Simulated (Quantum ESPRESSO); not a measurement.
## ZnSe (Stilleite): modes at Γ and the response to a field

Which modes does ZnSe (Stilleite) have at the zone centre?

Program: Quantum ESPRESSO 7.5. Level of theory: DFT PBE, scalar-relativistic, plane waves, PseudoDojo norm-conserving pseudopotentials. Results are calculated unless marked as measured.

**What experiment says.**

“Phonon-based partition of (ZnSe-like) semiconductor mixed crystals on approach to their pressure-induced structural transition” (2020, arxiv:2008.07187) quotes from earlier work for ZnSe, zincblende (pure ZnSe, earlier work): Raman mode (TO) about 207 cm⁻¹ [Literature Raman frequency quoted as a normalising parameter in the cross-section model].

This is a report of a sequence of runs, with most program output left out.

### 1. Set-up

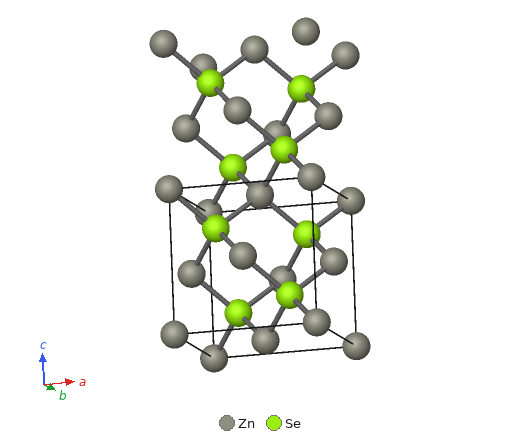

The cell as given, from a free direction (zinc grey, selenium green). 1×1×2 cells are drawn. This picture shows the conventional cell, with its axes. Bonds to atoms that aren't drawn are left out. Some periodic images of atoms are drawn too.

### 2. A first look

Before anything dear is run, a loose run with smearing shows whether this is a metal and how far the cell is from rest.

Contents of probe.in:

```
&control
   calculation = 'scf'
   prefix = 'x'
   outdir = './tmp'
   pseudo_dir = './pseudo'
   tprnfor = .true.
   tstress = .true.
   verbosity = 'high'
/
&system
   ibrav = 0
   nat = 2
   ntyp = 2
   ecutwfc = 95.0
   occupations = 'smearing'
   smearing = 'gaussian'
   degauss = 0.01
/
&electrons
   conv_thr = 1.0d-07
   mixing_beta = 0.7
   electron_maxstep = 100
/
ATOMIC_SPECIES
 Zn     65.3800  Zn.upf
 Se     78.9710  Se.upf
CELL_PARAMETERS angstrom
    -2.833800000    0.000000000    2.833800000
     0.000000000    2.833800000    2.833800000
    -2.833800000    2.833800000    0.000000000
ATOMIC_POSITIONS crystal
 Zn     0.000000000   0.000000000   0.000000000
 Se     0.250000000   0.250000000   0.250000000
K_POINTS automatic
 6 6 6 0 0 0
```

Run with:

```bash
> OMP_NUM_THREADS=1 mpirun -n 4 pw.x -nk 4 -in probe.in > probe.out
```

The job ended after 6.3 s (4 MPI ranks of Arm Neoverse V2, shared host; 25 s of CPU time).

Read from the output:

* volume per atom: 22.76 Å³
* pressure: 2.032 GPa
* gap on the k-mesh: 1.288 eV

A gap of 1.3 eV opens on this mesh, so the crystal is taken as an insulator; the start stands at 2.0 GPa.

### 3. Relaxing the cell and atoms

The relaxation runs at a cutoff a fifth above that of the response, since stress converges more slowly with the basis than frequencies do. Forces and stress are brought to rest with tight thresholds.

Contents of relax.in:

```
&control
   calculation = 'vc-relax'
   prefix = 'x'
   outdir = './tmp'
   pseudo_dir = './pseudo'
   tprnfor = .true.
   tstress = .true.
   forc_conv_thr = 2.0d-05
   etot_conv_thr = 1.0d-07
   nstep = 40
/
&system
   ibrav = 0
   nat = 2
   ntyp = 2
   ecutwfc = 114
   occupations = 'fixed'
   nbnd = 20
/
&electrons
   conv_thr = 1.0d-11
   mixing_beta = 0.7
   electron_maxstep = 100
/
&ions
/
&cell
   press_conv_thr = 0.2
/
ATOMIC_SPECIES
 Zn     65.3800  Zn.upf
 Se     78.9710  Se.upf
CELL_PARAMETERS angstrom
    -2.833800000    0.000000000    2.833800000
     0.000000000    2.833800000    2.833800000
    -2.833800000    2.833800000    0.000000000
ATOMIC_POSITIONS crystal
 Zn     0.000000000   0.000000000   0.000000000
 Se     0.250000000   0.250000000   0.250000000
K_POINTS automatic
 8 8 8 0 0 0
```

Run with:

```bash
> OMP_NUM_THREADS=1 mpirun -n 4 pw.x -nk 4 -in relax.in > relax.out
```

It took 1.9 min on 4 MPI ranks; 7.7 min of CPU time.

Step by step:

```
step  energy less that of the first step (eV)  largest force (eV/Å)  pressure (GPa)  volume (Å³)
   1                                   0.0000                0.0000            2.02        45.51
   2                                  -0.0049                0.0000            1.34        45.98
   3                                  -0.0081                0.0000            0.64        46.51
   4                                  -0.0091                0.0000            0.03        46.99
   5                                  -0.0091                0.0000            0.00        47.01
   6                                  -0.0091                0.0000            0.00        47.01
   7                                  -0.0092                0.0000            0.00        47.01
```

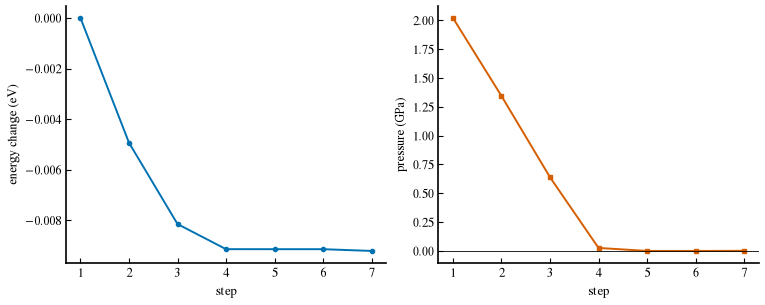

Energy and pressure along the relaxation.

```
conventional cell, symmetrised  before  after  change
                         a (Å)   5.668  5.729  +1.1 %
                         b (Å)   5.668  5.729  +1.1 %
                         c (Å)   5.668  5.729  +1.1 %
              volume (Å³/atom)   22.76  23.50  +3.3 %
```

Final coordinates:

```
Zn Se
1.0
    -2.86450    0.00000    2.86450
     0.00000    2.86450    2.86450
    -2.86450    2.86450    0.00000
Zn Se
1 1
Direct
  0.00000 0.00000 0.00000
  0.25000 0.25000 0.25000
```

The last row of the table of steps is pw.x's closing run on a basis chosen anew for the final cell, so its energy can jump.

Read from the output:

* volume per atom: 23.50 Å³
* pressure: 0.001 GPa
* gap on the k-mesh: 1.162 eV

The volume changes by +3.3 % from the cell with which this run began.

### 4. Self-consistent run for the response

Perturbation theory inherits every error of the wavefunctions, so the threshold is set near the limit of the arithmetic. With a gap, occupations are fixed, which also allows the response to an electric field.

Contents of scf.in:

```
&control
   calculation = 'scf'
   prefix = 'x'
   outdir = './tmp'
   pseudo_dir = './pseudo'
   tprnfor = .true.
   tstress = .true.
/
&system
   ibrav = 0
   nat = 2
   ntyp = 2
   ecutwfc = 95.0
   occupations = 'fixed'
   nbnd = 20
/
&electrons
   conv_thr = 1.0d-12
   mixing_beta = 0.7
   electron_maxstep = 100
/
ATOMIC_SPECIES
 Zn     65.3800  Zn.upf
 Se     78.9710  Se.upf
CELL_PARAMETERS angstrom
    -2.864503530    0.000000000    2.864503530
     0.000000000    2.864503530    2.864503530
    -2.864503530    2.864503530    0.000000000
ATOMIC_POSITIONS crystal
 Zn     0.000000000   0.000000000   0.000000000
 Se     0.250000000   0.250000000   0.250000000
K_POINTS automatic
 8 8 8 0 0 0
```

Run with:

```bash
> OMP_NUM_THREADS=1 mpirun -n 4 pw.x -nk 4 -in scf.in > scf.out
```

It took 14 s on 4 MPI ranks; 57 s of CPU time.

The cell stands at 0.001 GPa, close enough for phonons.

### 5. Zone-centre response

At q = 0 one unit cell holds all displacements; symmetry groups them into irreducible representations that are solved one by one. The response to a field gives ε∞ and the Born charges, which polar modes need.

Contents of ph.in:

```
phonons
&inputph
   prefix = 'x'
   outdir = './tmp'
   fildyn = 'g.dyn'
   tr2_ph = 1.0d-18
   epsil = .true.
/
0.000000000000 0.000000000000 0.000000000000
```

Run with:

```bash
> OMP_NUM_THREADS=1 mpirun -n 4 ph.x -nk 4 -in ph.in > ph.out
```

Wall time 7.6 min (4 MPI ranks); 31 min of CPU time.

Read from the output:

```yaml
miss_of_the_charge_sum_rule: 0.04210 e
largest_acoustic_frequency_at_the_zone_centre_before_the_sum_rule: -2.85 cm⁻¹
highest_optical_zone_centre_mode_no_lo_to_term: 195.7 cm⁻¹
lowest_optical_zone_centre_mode: 195.7 cm⁻¹
mean_high_frequency_dielectric_constant: 8.188
largest_born_charge_in_size_third_of_the_trace: 2.154 e
```

Born charge (rows field, columns displacement), before the sum rule (e), principal values of the symmetric part by kind of site:

```
atom  atoms with these values    low  middle   high   mean
 Zn1                        1   2.11    2.11   2.11   2.11
 Se2                        1  -2.15   -2.15  -2.15  -2.15
```

In full for Zn1:

```
2.11 0.00 0.00
0.00 2.11 0.00
0.00 0.00 2.11
```

High-frequency dielectric tensor:

```
8.19 0.00 0.00
0.00 8.19 0.00
0.00 0.00 8.19
```

The acoustic modes at Γ come out as far as 2.9 cm⁻¹ from zero, where they should vanish, a small numerical error; the Born charges miss their sum rule by 0.042 e, which is fair.

### 6. Zone-centre analysis

A rigid shift of the crystal must cost nothing, but grids and finite bases break this; the acoustic sum rule is imposed before the matrix is diagonalised again. With Born charges the intensities follow, and the static dielectric tensor.

Contents of dynmat.in:

```
&input
   fildyn = 'g.dyn'
   asr = 'simple'
   fileig = 'dynmat.eig'
   lperm = .true.
/
```

Run with:

```bash
> dynmat.x -in dynmat.in > dynmat.out
```

Wall time 0.47 s (1 thread).

Read from the output:

| Quantity | Value |
| --- | --- |
| highest optical zone-centre mode (no LO-TO term) | 195.8 cm⁻¹ |
| lowest optical zone-centre mode | 195.8 cm⁻¹ |
| mean static dielectric constant | 11.66 |

Unit eigenvectors of the mass-weighted matrix after the sum rule; no LO-TO term. The modes at Γ (shares of kinetic energy by element, %):

```
mode  frequency (cm⁻¹)  symmetry  Zn %  Se %
   1               0.0  acoustic    45    55
   2               0.0  acoustic    45    55
   3               0.0  acoustic    45    55
   4             195.8        T2    55    45
   5             195.8        T2    55    45
   6             195.8        T2    55    45
```

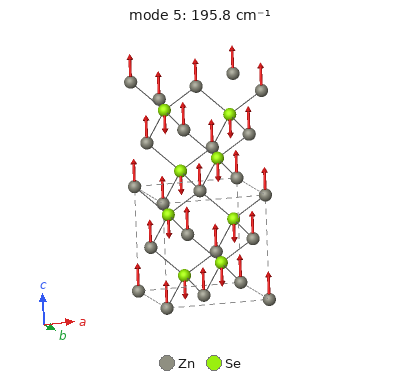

Displacement patterns of mode 5 at Γ; arrows are exaggerated. Bonds to atoms that aren't drawn are left out. 1×1×2 conventional cells are drawn. Some periodic images of atoms are drawn too.

Degenerate modes summed, no LO-TO term. Lines of the infrared spectrum (strongest = 100):

```
position (cm⁻¹)  lines merged  label  IR intensity, relative
            196             3     T2                     100
```

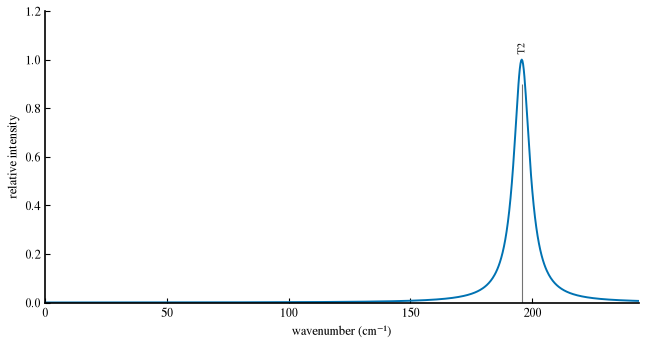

The infrared spectrum, broadened with Lorentzians of width 8 cm⁻¹; bars mark the lines.

Static dielectric tensor (ions relaxed, fixed cell):

```
11.66  0.00  0.00
 0.00 11.66  0.00
 0.00  0.00 11.66
```

The rule moves no optical mode by more than 0.1 cm⁻¹.

### 7. A frozen mode

The atoms are moved along one mode, by 0.015 Å at most in any Cartesian component, and the restoring forces give its frequency without the response code: a check of the response kernel of this functional.

Contents of frozen.in:

```
&control
   calculation = 'scf'
   prefix = 'x'
   outdir = './tmp'
   pseudo_dir = './pseudo'
   tprnfor = .true.
/
&system
   ibrav = 0
   nat = 2
   ntyp = 2
   ecutwfc = 95.0
   occupations = 'fixed'
   nbnd = 20
/
&electrons
   conv_thr = 1.0d-11
   mixing_beta = 0.7
   electron_maxstep = 100
/
ATOMIC_SPECIES
 Zn     65.3800  Zn.upf
 Se     78.9710  Se.upf
CELL_PARAMETERS angstrom
    -2.864503530    0.000000000    2.864503530
     0.000000000    2.864503530    2.864503530
    -2.864503530    2.864503530    0.000000000
ATOMIC_POSITIONS crystal
 Zn    -0.002618255   0.002618255   0.002618255
 Se     0.252167797   0.247832203   0.247832203
K_POINTS automatic
 8 8 8 0 0 0
```

Run with:

```bash
> OMP_NUM_THREADS=1 mpirun -n 4 pw.x -nk 4 -in frozen.in > frozen.out
```

The job ended after 40 s (4 MPI ranks; 2.7 min of CPU time).

Numbers from this step:

| Quantity | Value |
| --- | --- |
| gap on the k-mesh | 1.132 eV |
| frequency from the forces | 195.7 cm⁻¹ |
| frequency from linear response | 195.8 cm⁻¹ |

The forces give 195.7 cm⁻¹ against 195.8 cm⁻¹ from linear response after the sum rule.

### 8. Modes along a direction of q (1 0 0)

A longitudinal polar mode sets up a macroscopic field that stiffens it; the term hangs on the direction from which q goes to zero.

Contents of dynmat.in:

```
&input
   fildyn = 'g.dyn'
   asr = 'simple'
   fileig = 'dynmat.eig'
   q(1) = 1.0
   q(2) = 0.0
   q(3) = 0.0
/
```

Run with:

```bash
> dynmat.x -in dynmat.in > dynmat.out
```

It took 0.47 s on 1 thread.

This step gave:

* highest mode moved by the LO-TO term: 233.6 cm⁻¹

Zone-centre frequencies as printed; negative means imaginary. Modes:

```
mode  frequency (cm⁻¹)
   1                 0
   2                 0
   3                 0
   4             195.8
   5             195.8
   6             233.6
```

The field moves one mode, from 196 to 234 cm⁻¹; the others stay.

### 9. Ground state, volume × 0.94

Bonds stiffen under compression, so frequencies follow the volume; the atoms are not relaxed anew.

Edit scf.in of step 4 so:

```diff
@@ -25,5 +25,5 @@
 CELL_PARAMETERS angstrom
-    -2.864503530    0.000000000    2.864503530
-     0.000000000    2.864503530    2.864503530
-    -2.864503530    2.864503530    0.000000000
+    -2.806027866    0.000000000    2.806027866
+     0.000000000    2.806027866    2.806027866
+    -2.806027866    2.806027866    0.000000000
 ATOMIC_POSITIONS crystal
```

Run with:

```bash
> OMP_NUM_THREADS=1 mpirun -n 4 pw.x -nk 4 -in scf.in > scf.out
```

The job ended after 13 s (4 MPI ranks).

This step gave:

* volume per atom: 22.09 Å³
* pressure: 4.149 GPa
* gap on the k-mesh: 1.409 eV

### 10. Zone-centre response, volume × 0.94

It starts from a fresh copy of the ground state of step 9.

Edit ph.in of step 5 so:

```diff
@@ -4,3 +4,3 @@
    outdir = './tmp'
-   fildyn = 'g.dyn'
+   fildyn = 's.dyn'
    tr2_ph = 1.0d-18
```

Run with:

```bash
> OMP_NUM_THREADS=1 mpirun -n 4 ph.x -nk 4 -in ph.in > ph.out
```

Elapsed: 7.7 min, on 4 MPI ranks.

Read from the output:

```
miss of the charge sum rule                                       : 0.03920 e
largest acoustic frequency at the zone centre before the sum rule : -2.23 cm⁻¹
highest optical zone-centre mode (no LO-TO term)                  : 218.3 cm⁻¹
lowest optical zone-centre mode                                   : 218.3 cm⁻¹
mean high-frequency dielectric constant                           : 7.715
largest Born charge in size (third of the trace)                  : 2.048 e
```

Born charge (rows field, columns displacement), before the sum rule (e), principal values of the symmetric part by kind of site:

```
atom  atoms with these values    low  middle   high   mean
 Zn1                        1   2.01    2.01   2.01   2.01
 Se2                        1  -2.05   -2.05  -2.05  -2.05
```

In full for Zn1:

```
2.01 0.00 0.00
0.00 2.01 0.00
0.00 0.00 2.01
```

High-frequency dielectric tensor:

```
7.72 0.00 0.00
0.00 7.72 0.00
0.00 0.00 7.72
```

The highest optical mode without the LO-TO term lies at 218.3 cm⁻¹.

### 11. Ground state, volume × 0.97

Edit scf.in of step 9 so:

```diff
@@ -25,5 +25,5 @@
 CELL_PARAMETERS angstrom
-    -2.806027866    0.000000000    2.806027866
-     0.000000000    2.806027866    2.806027866
-    -2.806027866    2.806027866    0.000000000
+    -2.835567173    0.000000000    2.835567173
+     0.000000000    2.835567173    2.835567173
+    -2.835567173    2.835567173    0.000000000
 ATOMIC_POSITIONS crystal
```

Run with:

```bash
> OMP_NUM_THREADS=1 mpirun -n 4 pw.x -nk 4 -in scf.in > scf.out
```

Run time: 13 s. Hardware: 4 MPI ranks; 54 s of CPU time.

Numbers from this step:

* volume per atom: 22.80 Å³
* pressure: 1.895 GPa
* gap on the k-mesh: 1.282 eV

### 12. Linear response at Γ, volume × 0.97

It starts from a fresh copy of the ground state of step 11.

ph.in is that of step 10.

Run with:

```bash
> OMP_NUM_THREADS=1 mpirun -n 4 ph.x -nk 4 -in ph.in > ph.out
```

Wall time 7.6 min (4 MPI ranks).

Read from the output:

```
miss of the charge sum rule                                       : 0.04041 e
largest acoustic frequency at the zone centre before the sum rule : -4.02 cm⁻¹
highest optical zone-centre mode (no LO-TO term)                  : 206.7 cm⁻¹
lowest optical zone-centre mode                                   : 206.7 cm⁻¹
mean high-frequency dielectric constant                           : 7.919
largest Born charge in size (third of the trace)                  : 2.101 e
```

Born charge (rows field, columns displacement), before the sum rule (e), principal values of the symmetric part by kind of site:

```
atom  atoms with these values    low  middle   high   mean
 Zn1                        1   2.06    2.06   2.06   2.06
 Se2                        1  -2.10   -2.10  -2.10  -2.10
```

In full for Zn1:

```
2.06 0.00 0.00
0.00 2.06 0.00
0.00 0.00 2.06
```

The highest optical mode without the LO-TO term lies at 206.7 cm⁻¹, -11.6 from the run before.

(Part 1 of 2 ends here.)

[Host names and launcher messages were left out of these logs when they were recorded.]

[Logs are printed without paths, hosts, clocks, repeated set-up lines and the standing remarks that a program may print on its own settings, such as how far it seeks lower states.]

[Hosts, paths, dates, database ids (printed as entryN), source tags and the programs' standing remarks are cut or masked in the printed files.]
